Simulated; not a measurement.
**Single-point calculation, with input and output: Hf$_{2}$AgSi$_{2}$O$_{8}$ (charge +1)**

- system: Hf$_{2}$AgSi$_{2}$O$_{8}$ (defect cell, 13 atoms in the cell, total charge +1)
- method: DFT PBE, scalar-relativistic, plane waves, PAW, PAW set soft_1, no spin polarisation

The structure derives from an entry of the Crystallography Open Database. Figures and captions count atoms from 1; the log counts them from 0 in places.

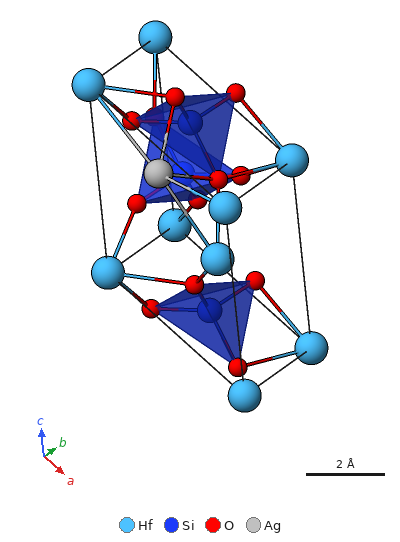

Figure 1. The structure as given in the input (polyhedral view of the cell of the calculation, seen slightly off an axis; polyhedra are completed across the faces of the cell).

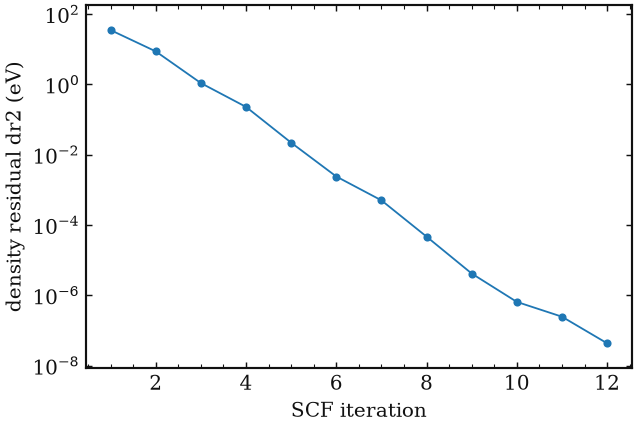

Figure 2. Convergence of the self-consistent field: density residual dr2 against the SCF iteration. The residual falls at every step.

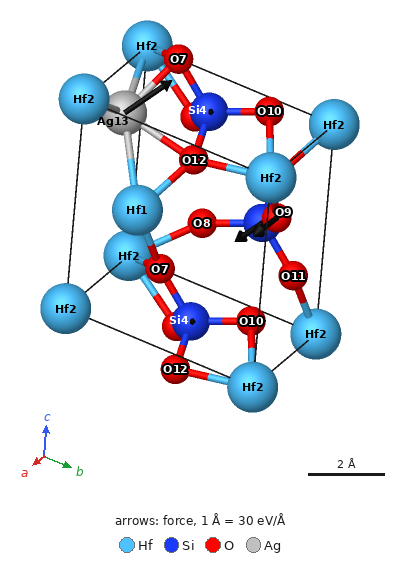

Figure 3. Forces on the atoms as black arrows (ball-and-stick view of the cell of the calculation, seen slightly off an axis; bonded neighbours outside the cell are drawn too; atoms are numbered from 1 in the order of the input); the smallest are left out. The largest act on Ag13 (46.35 eV/Å); O9 (32.83 eV/Å); Si3 (29.37 eV/Å). The geometry is not a stationary point of this energy.

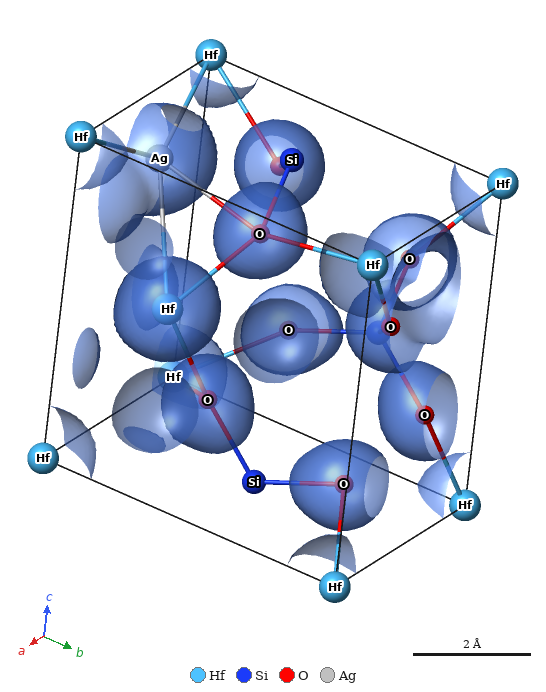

Figure 4. Isosurface of the valence pseudo-density at 0.8 e/Å³ (blue), seen slightly off an axis. Sticks mark near contacts. The outline is the calculation cell. At this value the density breaks into separate islands; it holds about 80 % of the electrons treated as valence (semicore included). It is pinched off along the Hf–O (2.14 Å) and Hf–Ag (2.87 Å) contacts. On the grid the lowest density along these lines, outside the cores, is 2.6 e/Å³ (Ag–O, 1.52 Å), 1 e/Å³ (Si–O, 1.64 Å), 0.57 e/Å³ (Hf–O, 2.14 Å) and 0.23 e/Å³ (Hf–Ag, 2.87 Å). Core electrons are frozen (PAW), so the fields are smoothed inside the atomic spheres.

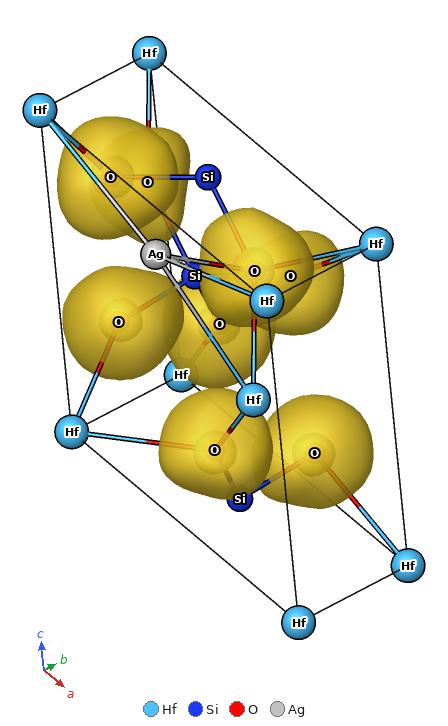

Figure 5. Isosurface of the ELF at 0.65 (yellow), seen slightly off an axis. Only the valence region is drawn (cores and ρ < 0.01 e/Å³ removed). Sticks mark near contacts. The outline is the calculation cell. Values along the shortest contacts: Ag–O (1.52 Å): the ELF peaks at about 0.65 in the valence shell of O, 0.4 Å from its nucleus, and drops to about 0.25 between the two atoms. Si–O (1.64 Å): the ELF peaks at about 0.85 between the atoms, which marks a shared but strongly polarised pair.

The input and output of the run follow.

Input file
```yaml
crystal:
  lattice:
    - [-3.3230723357, 3.3230723357, 3.0075859713]
    - [3.3230723357, -3.3230723357, 3.0075859713]
    - [3.3230723357, 3.3230723357, -3.0075859713]
  atoms:
    - { symbol: Hf, position: [0.75, 0.25, 0.5] }
    - { symbol: Hf, position: [0.0, 0.0, 0.0] }
    - { symbol: Si, position: [0.25, 0.75, 0.5] }
    - { symbol: Si, position: [0.5, 0.5, 0.0] }
    - { symbol: O, position: [0.1347404873, 0.3189281605, 0.8158123268] }
    - { symbol: O, position: [0.0689281605, 0.7531158337, 0.6841876732] }
    - { symbol: O, position: [0.5031158337, 0.3189281605, 0.1841876732] }
    - { symbol: O, position: [0.0689281605, 0.3847404873, 0.3158123268] }
    - { symbol: O, position: [0.6152595127, 0.9310718395, 0.6841876732] }
    - { symbol: O, position: [0.6810718395, 0.8652595127, 0.1841876732] }
    - { symbol: O, position: [0.2468841663, 0.9310718395, 0.3158123268] }
    - { symbol: O, position: [0.6810718395, 0.4968841663, 0.8158123268] }
    - { symbol: Ag, position: [-0.5403807693, 0.0516701084, -1.1841876732] }
total_charge: 1
basis:
  ecutwfc: 420
kpoints:
  mp_grid: { grid: [4, 4, 4] }
hamiltonian:
  xc: pbe
  pseudopotentials: { kind: paw, paw: { folder: soft_1 } }
scf:
  occupations: { method: gaussian, width: 0.05 }
output:
  forces: true
  stress: true
  eigenvalues: true
  write_density: true
  write_potential: true
  elf: true
  volumetric_format: npy
```

Run as:
```bash
dft run input.yaml --threads 4 --pin off --max-ram 8192MiB --backend cpu --events-out ev --progress --plain --runs-dir out
```

What the program printed
```
Engine: dft, x86_64-unknown-linux-gnu
Pseudopotentials: kind: paw
Pseudopotential: Hf, paw, valence charge 26, recommended cutoff 420 eV (normal), [file]
Pseudopotential: Si, paw, valence charge 4, recommended cutoff 420 eV (normal), [file]
Pseudopotential: O, paw, valence charge 6, recommended cutoff 420 eV (normal), [file]
Pseudopotential: Ag, paw, valence charge 19, recommended cutoff 420 eV (normal), [file]
Functional definition: PBE
  parameter kappa = 0.804
  parameter beta = 0.06672455060314922
  exchange = pbe_x(kappa = kappa, mu = beta*pi^2/3)
  correlation = pbe_c(beta = beta)
Crystal: 13 atoms, lattice volume = 132.849 Å³
Basis set: ecut = 420 eV, 2547 PW (Γ), exchange–correlation on 80×80×80 points (8 copies of the dense FFT grid, shifted against one another)
Bands: 76, of which v1, the nominal top of the filled ones, is band 63 counted from 1 (62 counted from 0)
Symmetry: 1 space group operations
Space group: P1 (ITA 1), of the structure as read, at distance tolerance 5.1e-5 Å
k-points: 36 of 64 (time reversal used)
Non-local potential: Hf, projectors of the file, l = 0: 3, l = 1: 2, l = 2: 2, l = 3: 3
Non-local potential: Si, projectors of the file, l = 0: 2, l = 1: 2, l = 2: 1
Non-local potential: O, projectors of the file, l = 0: 2, l = 1: 2, l = 2: 1
Non-local potential: Ag, projectors of the file, l = 0: 3, l = 1: 2, l = 2: 2, l = 3: 1
PAW form: soft (Blöchl's): semilocal exchange-correlation on the pseudo side does not see the compensation charge
PAW one-centre angular grid: Hf, 590 points (default); XC on 64 Gauss nodes
PAW one-centre angular grid: Si, 110 points (default); XC on 64 Gauss nodes
PAW one-centre angular grid: O, 110 points (default); XC on 64 Gauss nodes
PAW one-centre angular grid: Ag, 590 points (default); XC on 64 Gauss nodes
Initial density: superposition of atomic densities (chi_scale 0.1, normalization cell, long waves kept (reshape's long-wave potential 0.03 eV rms))
Initial wavefunctions: pseudopotential atomic-orbital guess
Functional: x = pbe(κ = 0.804, μ = 0.2195149727645171), c = pbe(β = 0.06672455060314922)
SCF iter   1: F=—  HF=-44869.597844 eV  |F-HF|=—  |Δ(HF+E_count)|=         —  Δρ=1.39e-1  dr2=3.47e1  ethr=3.10e-3  ⟨swp⟩=6.0  Hψ=10851  notcnv=0
preconditioner: auto → Resta (q_TF=auto, 2.704 Å⁻¹)  ε∞=5.1  [insulator: Δε(μ)=1.659 eV  Ē_g=15.983 eV  σ=0.050 eV  W_gap=1.00  n_scr=46 (ndim 8)  ℏωp=32.5 eV  f_vac=0.000  D(μ)=0.00/eV (n_scr^D=0)  ε∞_Penn≈5.1]
SCF iter   2: F=—  HF=-44860.952469 eV  |F-HF|=—  |Δ(HF+E_count)|=    8.65e0  Δρ=6.25e-2  dr2=8.61e0  ethr=3.10e-3  ⟨swp⟩=3.0  Hψ=5892  notcnv=0  defer=222
SCF iter   3: F=—  HF=-44858.409377 eV  |F-HF|=—  |Δ(HF+E_count)|=    2.54e0  Δρ=2.16e-2  dr2=1.08e0  ethr=3.10e-3  ⟨swp⟩=3.3  Hψ=5510  notcnv=0  defer=222
SCF iter   4: F=—  HF=-44857.839782 eV  |F-HF|=—  |Δ(HF+E_count)|=   5.70e-1  Δρ=1.35e-2  dr2=2.27e-1  ethr=8.54e-4  ⟨swp⟩=3.3  Hψ=5923  notcnv=0  defer=193
SCF iter   5: F=—  HF=-44857.879086 eV  |F-HF|=—  |Δ(HF+E_count)|=   3.93e-2  Δρ=4.48e-3  dr2=2.18e-2  ethr=1.81e-4  ⟨swp⟩=3.1  Hψ=5283  notcnv=0  defer=193
SCF iter   6: F=—  HF=-44857.875857 eV  |F-HF|=—  |Δ(HF+E_count)|=   3.23e-3  Δρ=1.16e-3  dr2=2.38e-3  ethr=1.73e-5  ⟨swp⟩=2.0  Hψ=4828  notcnv=0  defer=193
SCF iter   7: F=—  HF=-44857.877206 eV  |F-HF|=—  |Δ(HF+E_count)|=   1.35e-3  Δρ=4.94e-4  dr2=4.99e-4  ethr=1.89e-6  ⟨swp⟩=2.0  Hψ=4794  notcnv=0  defer=193
SCF iter   8: F=—  HF=-44857.877514 eV  |F-HF|=—  |Δ(HF+E_count)|=   3.09e-4  Δρ=1.89e-4  dr2=4.64e-5  ethr=3.96e-7  ⟨swp⟩=2.0  Hψ=4775  notcnv=0  defer=193
SCF iter   9: F=—  HF=-44857.877495 eV  |F-HF|=—  |Δ(HF+E_count)|=   1.93e-5  Δρ=5.82e-5  dr2=4.14e-6  ethr=3.68e-8  ⟨swp⟩=2.0  Hψ=4913  notcnv=0  defer=193
SCF iter  10: F=—  HF=-44857.877496 eV  |F-HF|=—  |Δ(HF+E_count)|=   1.07e-6  Δρ=2.32e-5  dr2=6.46e-7  ethr=3.29e-9  ⟨swp⟩=2.0  Hψ=4740  notcnv=0  defer=193
SCF iter  11: F=—  HF=-44857.877495 eV  |F-HF|=—  |Δ(HF+E_count)|=   4.68e-7  Δρ=1.33e-5  dr2=2.45e-7  ethr=5.12e-10  ⟨swp⟩=3.0  Hψ=4959  notcnv=0  defer=193
SCF iter  12: F=-44857.877496 eV  HF=-44857.877496 eV  |F-HF|=1.45e-8  |Δ(HF+E_count)|=   1.71e-7  Δρ=5.66e-6  dr2=4.30e-8  ethr=7.94e-11  ⟨swp⟩=18.1  Hψ=22959  notcnv=0
SCF 1 converged in 12 iterations: F = -44857.877496 eV  dr2 = 4.30e-8
  greatest PAW one-centre occupation: 1.003 electrons in one spin orbital (limit 2), on the Ag atom at site 12 (counted from 0), in its partial waves of l = 1
SCF converged after 12 iterations
Free energy (F): -44857.877496 eV
Harris-Foulkes:  -44857.877496 eV  (|F-HF|=1.45e-8)
Internal energy: -44857.877496 eV  (E = F + TS)
E sigma→0 (E₀):  -44857.877496 eV
Fermi energy:    15.337680 eV
--- Per-component energies (eV) ---
  E_band       = -397.121314
  E_kinetic    = 2755.921345
  E_local      = -20611.672635  (includes V_loc(G=0)·N_el)
  E_nonlocal   = 636.758166
  E_hartree    = 9677.602226
  E_xc         = -1381.329466
  E_vxc        = -1542.889333  (∫ρ·V_xc dr)
  E_paw        = -21692.024121  (= ΣΔE_a)
  E_vpaw       = -990.444744  (= ΣTr[D̂ρ^β])
  E_aug_tail   = 0.006989  (compensation charges beyond the density's cutoff)
  E_ewald      = -14243.139999
  E_smearing   = -0.000000  (= −TS)
  E_closure    = 0.000000  (closes the sum)
  E_deformation_potential = 21.195027  (in the stress; not in F)
  Σ components = -44857.877496   (vs F -44857.877496, Δ=0.00e0)
--- Forces (eV/Å), atoms counted from 1 ---
  atom   1  Hf    -0.56861083     0.63052796     0.89537564
  atom   2  Hf     0.53506999     0.34606370    -0.79224996
  atom   3  Si   -23.66227903   -14.03242892   -10.29456025
  atom   4  Si     3.36414030    -1.97568106     1.70802865
  atom   5  O      0.13959693    -0.06102100    -0.15815912
  atom   6  O      0.36179797    -4.27317179    -9.33677964
  atom   7  O      2.81404883     1.05529458    -0.21631246
  atom   8  O      0.43305036     0.11684176     0.15190690
  atom   9  O    -28.63809389    11.07306687    11.63115481
  atom  10  O     -0.06736047     0.16022568    -0.11035601
  atom  11  O     -0.86595215    -0.83537008     0.40701547
  atom  12  O      0.79699599    -0.55971885     1.46441926
  atom  13  Ag    45.35763788     8.35538200     4.65054356
  max |Σ_I F_I| component: 4.19e-5 eV/Å
--- Stress (GPa, compression-positive) ---
      110.812801       3.452238      -1.848669
        3.452233      38.260959      21.340742
       -1.848671      21.340744      51.828289
  P = ⅓ Tr σ = 66.9673 GPa (669.673 kbar)
--- Band table (eV; the first three rows and the last of 36) ---
  k-point 0: bands = ["-80.0308", "-48.6843", "-48.6050", "-44.6964", "-43.6395", "-43.1620", "-17.4842", "-17.4407", "-17.3648", "-17.3187", "-17.2253", "-17.2024", "-8.7746", "-7.2544", "-6.8281", "-5.8835", "-5.4150", "-5.0822", "-4.9985", "-4.9095", "1.4284", "1.4314", "1.4481", "1.4587", "1.4634", "1.4813", "1.4838", "1.5025", "1.5159", "1.5242", "1.5349", "1.5393", "1.5653", "1.5684", "2.1380", "3.6226", "3.9735", "4.7632", "5.4828", "5.7278", "6.1652", "6.4721", "6.5122", "6.7117", "7.5253", "7.7521", "7.9357", "8.6238", "8.9879", "9.0733", "9.1679", "9.7799", "9.8749", "10.3288", "10.3594", "10.6800", "10.9662", "11.1514", "11.1868", "11.4912", "11.6411", "12.2802", "13.7840", "17.2428", "17.3977", "17.8072", "17.9076", "17.9509", "18.5462", "18.7005", "18.9726", "19.1362", "19.8008", "20.5391", "20.9705", "21.1272"]
  k-point 1: bands = ["-80.0308", "-48.6842", "-48.6051", "-44.6964", "-43.6395", "-43.1619", "-17.4892", "-17.4355", "-17.3565", "-17.3171", "-17.2274", "-17.2148", "-8.6924", "-7.1906", "-6.8487", "-5.8748", "-5.5080", "-5.1464", "-5.0405", "-4.9850", "1.4278", "1.4312", "1.4446", "1.4565", "1.4603", "1.4767", "1.4773", "1.4910", "1.5188", "1.5248", "1.5315", "1.5394", "1.5643", "1.5673", "2.3492", "3.7053", "4.0005", "4.9344", "5.4607", "5.8309", "6.3549", "6.5666", "6.5889", "7.1246", "7.5048", "7.6460", "7.9497", "8.3001", "8.6193", "8.8952", "9.3325", "9.6135", "9.8701", "10.2111", "10.3727", "10.5213", "10.7322", "11.0391", "11.0771", "11.2915", "11.6086", "12.2426", "13.6662", "17.1602", "17.3446", "17.6912", "17.9103", "18.2436", "18.4663", "18.8556", "19.1825", "19.3635", "20.3852", "20.7323", "21.1188", "21.3590"]
  k-point 2: bands = ["-80.0309", "-48.6842", "-48.6052", "-44.6964", "-43.6395", "-43.1619", "-17.4927", "-17.4313", "-17.3560", "-17.2997", "-17.2473", "-17.2177", "-8.6069", "-7.0650", "-6.9275", "-5.8703", "-5.6168", "-5.1985", "-5.0966", "-5.0420", "1.4250", "1.4312", "1.4427", "1.4539", "1.4577", "1.4704", "1.4739", "1.4871", "1.5187", "1.5258", "1.5312", "1.5398", "1.5637", "1.5661", "2.5719", "3.7378", "4.0216", "5.1114", "5.6067", "6.0866", "6.4113", "6.6276", "6.8044", "7.1005", "7.3784", "7.7730", "7.8900", "8.2025", "8.5568", "8.8225", "9.0284", "9.3424", "9.7242", "10.1651", "10.3119", "10.5399", "10.6757", "10.7970", "10.9841", "11.1496", "11.5323", "12.2020", "13.5481", "16.8684", "17.1688", "17.9820", "18.0416", "18.2317", "18.3545", "19.2791", "19.4538", "20.0887", "20.3527", "20.5354", "20.9713", "21.6248"]
  k-point 35: bands = ["-80.0308", "-48.6842", "-48.6053", "-44.6963", "-43.6393", "-43.1620", "-17.5164", "-17.4067", "-17.3805", "-17.3325", "-17.2316", "-17.1796", "-8.5877", "-7.1920", "-7.0053", "-5.9521", "-5.4250", "-5.1166", "-5.0777", "-4.8915", "1.4275", "1.4370", "1.4449", "1.4575", "1.4600", "1.4792", "1.4799", "1.5099", "1.5191", "1.5229", "1.5364", "1.5408", "1.5651", "1.5664", "2.3799", "3.3793", "4.0137", "4.9686", "5.4528", "5.8198", "6.2756", "6.4412", "6.9241", "7.0140", "7.4278", "7.9825", "8.1148", "8.5775", "8.7782", "8.9943", "9.5377", "9.7869", "10.0020", "10.1892", "10.3195", "10.4173", "10.5374", "10.5634", "10.7680", "11.0687", "11.5703", "11.9844", "13.0603", "17.7600", "17.8837", "17.9508", "18.1613", "18.3274", "18.4752", "18.8384", "19.2080", "19.7158", "19.9158", "20.7769", "20.9926", "21.6425"]
```

Key numbers

```json
{"quantity": "outcome", "value": "converged"}
{"quantity": "electrons treated", "value": "126"}
{"quantity": "free energy", "value": "−44857.8775 eV"}
{"quantity": "Fermi energy", "value": "15.338 eV"}
{"quantity": "gap on the k-point mesh", "value": "3.06 eV"}
{"quantity": "pressure", "value": "66.97 GPa"}
{"quantity": "largest force (length of the vector)", "value": "46.355 eV/Å"}
{"quantity": "hardware", "value": "4 threads of Intel Xeon (Sapphire Rapids), 32 GiB of memory available, shared host"}
{"quantity": "wall time", "value": "10 s (CPU time 39 s)"}
{"quantity": "peak memory", "value": "0.75 GiB"}
```

Notes

Spin–orbit coupling is left out, which matters for Hf.
